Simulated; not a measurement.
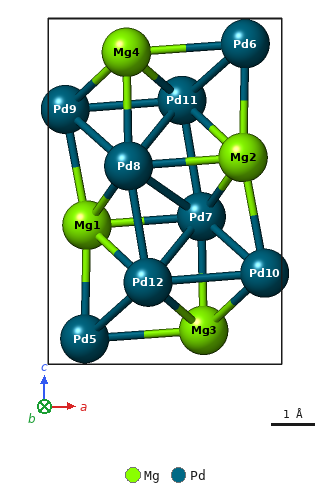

*The input geometry (ball-and-stick view of the cell of the calculation, along the b axis; atoms are numbered from 1 in the order of the input).*

Near neighbours in the crystal (not all of them lie inside the picture): Mg has 10 Pd at 2.70 to 2.88 Å; Pd has 5 Mg at 2.70 to 2.88 Å and 7 Pd at 2.77 to 2.96 Å.

Single-point calculation, with input and output: MgPd₂

System: MgPd₂ (Pnma, 12 atoms in the cell).
Method: DFT, PBE, plane waves, PAW, no spin polarisation.

The structure derives from a Materials Project entry. Figures and captions count atoms from 1; the log counts them from 0 in places.

### Output
```
Engine: dft, x86_64-unknown-linux-gnu
Pseudopotentials: kind: paw
Pseudopotential: Mg, paw, valence charge 10, recommended cutoff 420 eV (normal), Mg.paw
Pseudopotential: Pd, paw, valence charge 18, recommended cutoff 420 eV (normal), Pd.paw
Functional definition: PBE
  parameter kappa = 0.804
  parameter beta = 0.06672455060314922
  exchange = pbe_x(kappa = kappa, mu = beta*pi^2/3)
  correlation = pbe_c(beta = beta)
Crystal: 12 atoms, lattice volume = 189.168 Å³
Basis set: ecut = 420 eV, 3697 PW (Γ)
Bands: 111, of which v1, the nominal top of the filled ones, is band 92 counted from 1 (91 counted from 0)
Symmetry: 8 space group operations
Space group: Pnma (ITA 62), of the structure as read, at distance tolerance 5.7e-5 Å
k-points: 120 of 480
Non-local potential: Mg, projectors of the file, l = 0: 3, l = 1: 2, l = 2: 1
Non-local potential: Pd, projectors of the file, l = 0: 2, l = 1: 2, l = 2: 2, l = 3: 1
PAW form: soft (Blöchl's): semilocal exchange-correlation on the pseudo side does not see the compensation charge
PAW one-centre angular grid: Mg, 110 points (default); XC on 64 Gauss nodes
PAW one-centre angular grid: Pd, 590 points (default); XC on 64 Gauss nodes
Initial density: superposition of atomic densities (neutral atoms: chi_scale 0, normalization atom), corrected by the library's trained network
Initial wavefunctions: pseudopotential atomic-orbital guess
Functional: x = pbe(κ = 0.804, μ = 0.2195149727645171), c = pbe(β = 0.06672455060314922)
SCF iter   1: F=—  HF=-63485.153761 eV  |F-HF|=—  |Δ(HF+E_count)|=         —  Δρ=4.06e-3  dr2=2.43e-2  ethr=1.77e-3  ⟨swp⟩=5.2  Hψ=46847  notcnv=0  defer=669
preconditioner: auto → Kerker (q_TF=auto, 2.716 Å⁻¹)  [metal: Δε(μ)=0.021 eV  Ē_g=7.885 eV  σ=0.100 eV  W_gap=0.12  n_scr=56 (ndim 8)  ℏωp=25.3 eV  f_vac=0.000  D(μ)=3.00/eV (n_scr^D=16)]
SCF iter   2: F=—  HF=-63485.153092 eV  |F-HF|=—  |Δ(HF+E_count)|=   6.69e-4  Δρ=3.46e-3  dr2=1.63e-2  ethr=1.32e-5  ⟨swp⟩=1.0  Hψ=15360  notcnv=0  defer=759  κ⁻¹=1.0e0(r=1)
SCF iter   3: F=—  HF=-63485.150891 eV  |F-HF|=—  |Δ(HF+E_count)|=   2.20e-3  Δρ=1.72e-3  dr2=3.08e-3  ethr=8.84e-6  ⟨swp⟩=2.1  Hψ=15635  notcnv=0  defer=759  κ⁻¹=2.7e-4(r=2)
SCF iter   4: F=—  HF=-63485.150681 eV  |F-HF|=—  |Δ(HF+E_count)|=   2.10e-4  Δρ=1.15e-3  dr2=1.82e-3  ethr=1.67e-6  ⟨swp⟩=1.1  Hψ=11900  notcnv=0  defer=759  κ⁻¹=1.6e-4(r=3)
SCF iter   5: F=—  HF=-63485.150475 eV  |F-HF|=—  |Δ(HF+E_count)|=   2.05e-4  Δρ=5.67e-4  dr2=3.66e-4  ethr=9.87e-7  ⟨swp⟩=2.0  Hψ=17341  notcnv=0  defer=759  κ⁻¹=1.9e-6(r=4)
SCF iter   6: F=—  HF=-63485.150440 eV  |F-HF|=—  |Δ(HF+E_count)|=   3.52e-5  Δρ=1.95e-4  dr2=7.63e-5  ethr=1.99e-7  ⟨swp⟩=2.0  Hψ=17225  notcnv=0  defer=759  κ⁻¹=2.2e-7(r=5)
SCF iter   7: F=—  HF=-63485.150433 eV  |F-HF|=—  |Δ(HF+E_count)|=   7.28e-6  Δρ=2.30e-4  dr2=4.01e-5  ethr=4.14e-8  ⟨swp⟩=2.3  Hψ=19645  notcnv=0  defer=759  κ⁻¹=2.0e-7(r=6)
SCF iter   8: F=—  HF=-63485.150429 eV  |F-HF|=—  |Δ(HF+E_count)|=   4.45e-6  Δρ=5.25e-5  dr2=2.91e-6  ethr=2.18e-8  ⟨swp⟩=2.0  Hψ=21441  notcnv=0  defer=759  κ⁻¹=9.0e-9(r=7)
SCF iter   9: F=—  HF=-63485.150429 eV  |F-HF|=—  |Δ(HF+E_count)|=   3.27e-7  Δρ=4.29e-5  dr2=2.28e-6  ethr=1.58e-9  ⟨swp⟩=1.0  Hψ=11887  notcnv=0  defer=759  κ⁻¹=2.9e-8(r=7)
SCF iter  10: F=—  HF=-63485.150429 eV  |F-HF|=—  |Δ(HF+E_count)|=   4.19e-7  Δρ=1.26e-5  dr2=1.09e-7  ethr=1.24e-9  ⟨swp⟩=2.0  Hψ=17179  notcnv=0  defer=759  κ⁻¹=9.8e-9(r=7)
SCF iter  11: F=-63485.150429 eV  HF=-63485.150429 eV  |F-HF|=1.78e-8  |Δ(HF+E_count)|=   1.17e-7  Δρ=7.15e-6  dr2=5.45e-8  ethr=5.43e-11  ⟨swp⟩=8.7  Hψ=54987  notcnv=0
SCF 1 converged in 11 iterations: F = -63485.150429 eV  dr2 = 5.45e-8
  greatest PAW one-centre occupation: 1.000 electrons in one spin orbital (limit 2), on the Mg atom at site 3 (counted from 0), in its partial waves of l = 0
```

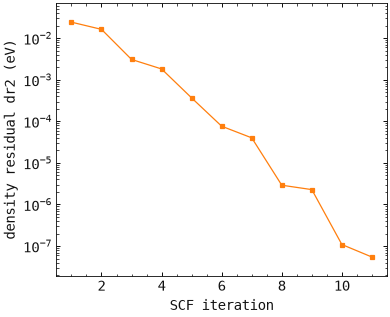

*Convergence of the self-consistent field: density residual dr2 against the SCF iteration.*

The residual falls at every step.

```
SCF converged after 11 iterations
Stability not checked: this state was not tested for a lower state beside it, because the mixer in use, unlike msr1, does not test its closes by its own steps (another_mixer; see scf.mixing.algorithm and scf.lower_state_search)
Free energy (F): -63485.150429 eV
Harris-Foulkes:  -63485.150429 eV  (|F-HF|=1.78e-8)
Internal energy: -63485.135343 eV  (E = F + TS)
E sigma→0 (E₀):  -63485.142886 eV
Entropy (-TS):   -0.015086 eV (-1.257 meV/atom)
Fermi energy:    14.921682 eV
--- Per-component energies (eV) ---
  E_band       = -2789.946309
  E_kinetic    = 4428.487726
  E_local      = -21804.734668  (includes V_loc(G=0)·N_el)
  E_nonlocal   = 2118.726626
  E_hartree    = 8534.605864
  E_xc         = -1470.103779
  E_vxc        = -1848.630232  (∫ρ·V_xc dr)
  E_paw        = -31174.669478  (= ΣΔE_a)
  E_vpaw       = -2753.000779  (= ΣTr[D̂ρ^β])
  E_aug_tail   = 0.001587  (compensation charges beyond the density's cutoff)
  E_ewald      = -24117.449222
  E_smearing   = -0.015086  (= −TS)
  E_closure    = -0.000000  (closes the sum)
  Σ components = -63485.150429   (vs F -63485.150429, Δ=0.00e0)
--- Forces (eV/Å), atoms counted from 1 ---
  atom   1  Mg    -0.00008317     0.00000000     0.00124124
  atom   2  Mg     0.00008317     0.00000000    -0.00124124
  atom   3  Mg    -0.00008317     0.00000000    -0.00124124
  atom   4  Mg     0.00008317     0.00000000     0.00124124
  atom   5  Pd    -0.00155278     0.00000000     0.00126100
  atom   6  Pd     0.00155278    -0.00000000    -0.00126100
  atom   7  Pd    -0.00155278     0.00000000    -0.00126100
  atom   8  Pd     0.00155278     0.00000000     0.00126100
  atom   9  Pd    -0.00104633     0.00000000    -0.00161748
  atom  10  Pd     0.00104633     0.00000000     0.00161748
  atom  11  Pd    -0.00104633     0.00000000     0.00161748
  atom  12  Pd     0.00104633     0.00000000    -0.00161748
  max |Σ_I F_I| component: 3.47e-18 eV/Å
--- Stress (GPa, compression-positive) ---
        0.029703       0.000000       0.000000
        0.000000       0.019114       0.000000
        0.000000       0.000000       0.006934
  P = ⅓ Tr σ = 0.0186 GPa (0.186 kbar)
--- Band table (eV; the first three rows and the last of 120) ---
  k-point 0: bands = ["-68.9180", "-68.9127", "-68.9072", "-68.9061", "-68.8869", "-68.8827", "-68.8716", "-68.8715", "-59.8539", "-59.8539", "-59.8531", "-59.8530", "-34.7616", "-34.7358", "-34.7253", "-34.7214", "-34.7098", "-34.7083", "-34.6905", "-34.6863", "-34.6802", "-34.6567", "-34.6508", "-34.6507", "-34.6393", "-34.6215", "-34.6202", "-34.6131", "-34.6050", "-34.5955", "-34.5943", "-34.5805", "-34.5657", "-34.5574", "-34.5048", "-34.5020", "-26.6201", "-26.6192", "-26.6160", "-26.6153", "-26.6120", "-26.6108", "-26.6097", "-26.6094", "-26.6052", "-26.6040", "-26.6039", "-26.6036", "7.8746", "9.9310", "10.1056", "10.4387", "10.8724", "10.9967", "11.0626", "11.1103", "11.1790", "11.2180", "11.2222", "11.2477", "11.2534", "11.4697", "11.5370", "11.5425", "11.7790", "11.8109", "11.9640", "12.0758", "12.2511", "12.6896", "12.7650", "12.7817", "12.9336", "12.9430", "12.9726", "13.2186", "13.3120", "13.3223", "13.4892", "13.5209", "13.5415", "13.6593", "13.7007", "13.7259", "13.8986", "13.9112", "14.0838", "14.3904", "14.3974", "14.6058", "14.6378", "15.2765", "15.9996", "16.1029", "16.4798", "16.9454", "17.5995", "18.1128", "18.6764", "20.2186", "20.3578", "21.0801", "21.3932", "22.0411", "23.0303", "23.3605", "23.7821", "23.9420", "24.0225", "24.2770", "24.2819"]
  k-point 1: bands = ["-68.9178", "-68.9132", "-68.9070", "-68.9061", "-68.8866", "-68.8830", "-68.8716", "-68.8715", "-59.8539", "-59.8539", "-59.8531", "-59.8530", "-34.7604", "-34.7382", "-34.7267", "-34.7221", "-34.7085", "-34.7046", "-34.6882", "-34.6869", "-34.6840", "-34.6563", "-34.6538", "-34.6463", "-34.6422", "-34.6215", "-34.6203", "-34.6114", "-34.6084", "-34.5964", "-34.5902", "-34.5786", "-34.5663", "-34.5591", "-34.5046", "-34.5022", "-26.6200", "-26.6193", "-26.6160", "-26.6153", "-26.6119", "-26.6109", "-26.6097", "-26.6094", "-26.6051", "-26.6040", "-26.6040", "-26.6037", "7.9459", "9.4769", "10.3308", "10.6174", "10.7711", "11.0115", "11.0958", "11.1194", "11.1646", "11.1992", "11.2782", "11.2992", "11.3324", "11.5009", "11.5221", "11.5819", "11.6073", "11.8977", "11.9334", "12.0860", "12.2140", "12.5814", "12.6415", "12.7704", "12.8897", "13.0494", "13.0592", "13.1193", "13.3336", "13.4231", "13.4928", "13.5356", "13.6214", "13.6323", "13.7475", "13.7584", "13.8929", "13.9522", "14.0845", "14.3664", "14.4762", "14.5367", "14.6011", "15.2230", "15.9046", "16.1850", "16.7123", "16.8239", "17.8172", "17.8208", "18.2468", "19.7053", "21.0125", "21.3747", "21.7308", "21.9942", "23.1981", "23.4510", "23.5103", "23.6040", "23.9748", "24.2915", "24.3628"]
  k-point 2: bands = ["-68.9170", "-68.9144", "-68.9066", "-68.9062", "-68.8858", "-68.8837", "-68.8715", "-68.8715", "-59.8539", "-59.8539", "-59.8530", "-59.8530", "-34.7568", "-34.7443", "-34.7271", "-34.7238", "-34.7048", "-34.6981", "-34.6915", "-34.6889", "-34.6817", "-34.6619", "-34.6547", "-34.6475", "-34.6368", "-34.6212", "-34.6205", "-34.6163", "-34.6074", "-34.5989", "-34.5813", "-34.5746", "-34.5680", "-34.5641", "-34.5041", "-34.5027", "-26.6199", "-26.6195", "-26.6158", "-26.6155", "-26.6117", "-26.6111", "-26.6096", "-26.6095", "-26.6049", "-26.6043", "-26.6039", "-26.6037", "8.1568", "8.9502", "10.4255", "10.6400", "10.8775", "11.0475", "11.0563", "11.1199", "11.1231", "11.2950", "11.3641", "11.4201", "11.4391", "11.4680", "11.4961", "11.6039", "11.6834", "11.7919", "11.9436", "11.9475", "12.3341", "12.3387", "12.3924", "12.7213", "12.9870", "13.0415", "13.0642", "13.2184", "13.4221", "13.4875", "13.5016", "13.5157", "13.6177", "13.7569", "13.8076", "13.8157", "13.9648", "13.9974", "14.0948", "14.1151", "14.5148", "14.5844", "14.7905", "15.1589", "15.7119", "16.3472", "16.6625", "16.7336", "17.2723", "18.1716", "18.3303", "18.8294", "21.3345", "21.4855", "22.5633", "22.6328", "23.0199", "23.0987", "23.7274", "23.7291", "23.8858", "24.2583", "24.3606"]
  k-point 119: bands = ["-68.9095", "-68.9095", "-68.9095", "-68.9095", "-68.8796", "-68.8796", "-68.8796", "-68.8796", "-59.8535", "-59.8535", "-59.8535", "-59.8535", "-34.7257", "-34.7257", "-34.7257", "-34.7257", "-34.6985", "-34.6985", "-34.6985", "-34.6985", "-34.6544", "-34.6544", "-34.6544", "-34.6544", "-34.6279", "-34.6279", "-34.6279", "-34.6279", "-34.5914", "-34.5914", "-34.5914", "-34.5914", "-34.5486", "-34.5486", "-34.5486", "-34.5486", "-26.6192", "-26.6192", "-26.6192", "-26.6192", "-26.6100", "-26.6100", "-26.6100", "-26.6100", "-26.6040", "-26.6040", "-26.6040", "-26.6040", "10.7286", "10.7286", "10.7286", "10.7286", "11.0023", "11.0023", "11.0023", "11.0023", "11.6477", "11.6477", "11.6477", "11.6477", "11.8502", "11.8502", "11.8502", "11.8502", "12.1369", "12.1369", "12.1369", "12.1369", "12.2690", "12.2690", "12.2690", "12.2690", "12.6610", "12.6610", "12.6610", "12.6610", "13.1880", "13.1880", "13.1880", "13.1880", "13.3143", "13.3143", "13.3143", "13.3143", "13.7668", "13.7668", "13.7668", "13.7668", "14.0287", "14.0287", "14.0287", "14.0287", "15.4558", "15.4558", "15.4558", "15.4558", "18.0590", "18.0591", "18.0591", "18.0591", "20.1001", "20.1001", "20.1001", "20.1001", "24.0440", "24.0440", "24.0440", "24.0440", "24.4874", "24.4874", "24.4874"]
```

The run was set up as follows.

### Input
```yaml
crystal:
  lattice:
    - [5.5314560568, 0.0, 0.0]
    - [0.0, 4.1731956071, 0.0]
    - [0.0, 0.0, 8.1948257709]
  atoms:
    - { symbol: Mg, position: [0.1655070017, 0.75, 0.402093919] }
    - { symbol: Mg, position: [0.8344929983, 0.25, 0.597906081] }
    - { symbol: Mg, position: [0.6655070017, 0.75, 0.097906081] }
    - { symbol: Mg, position: [0.3344929983, 0.25, 0.902093919] }
    - { symbol: Pd, position: [0.1558706816, 0.75, 0.07324134] }
    - { symbol: Pd, position: [0.8441293184, 0.25, 0.92675866] }
    - { symbol: Pd, position: [0.6558706816, 0.75, 0.42675866] }
    - { symbol: Pd, position: [0.3441293184, 0.25, 0.57324134] }
    - { symbol: Pd, position: [0.0726106252, 0.75, 0.7367902354] }
    - { symbol: Pd, position: [0.9273893748, 0.25, 0.2632097646] }
    - { symbol: Pd, position: [0.5726106252, 0.75, 0.7632097646] }
    - { symbol: Pd, position: [0.4273893748, 0.25, 0.2367902354] }
basis:
  ecutwfc: 420
  xc_grid: 1
kpoints:
  mp_grid: { grid: [8, 10, 6] }
hamiltonian:
  xc: pbe
scf:
  occupations: { method: gaussian, width: 0.1 }
  mixing: { algorithm: anderson, beta: 0.1, ndim: 8 }
output:
  forces: true
  eigenvalues: true
  stress: true
```

Launched with:
```bash
dft run input.yaml --threads 1 --pin off --max-ram 2560MiB --backend cpu --events-out ev --progress --plain --runs-dir out
```

### Summary

- outcome: converged
- space group (tolerance 0.01 Å): Pnma (62)
- electrons treated: 184
- free energy: −63485.1504 eV
- Fermi energy: 14.922 eV
- gap on the k-point mesh: none (metallic)
- pressure: 0.02 GPa
- largest force (length of the vector): 0.002 eV/Å
- hardware: 1 thread of Intel Xeon @ 2.90GHz (Ice Lake), 192 GiB of memory available, shared host
- wall time: 2.1 min
- peak memory: 1.6 GiB

Settings chosen away from the usual ones: basis.xc_grid set to 1; scf.mixing.algorithm set to anderson; scf.mixing.beta set to 0.1; scf.mixing.ndim set to 8.
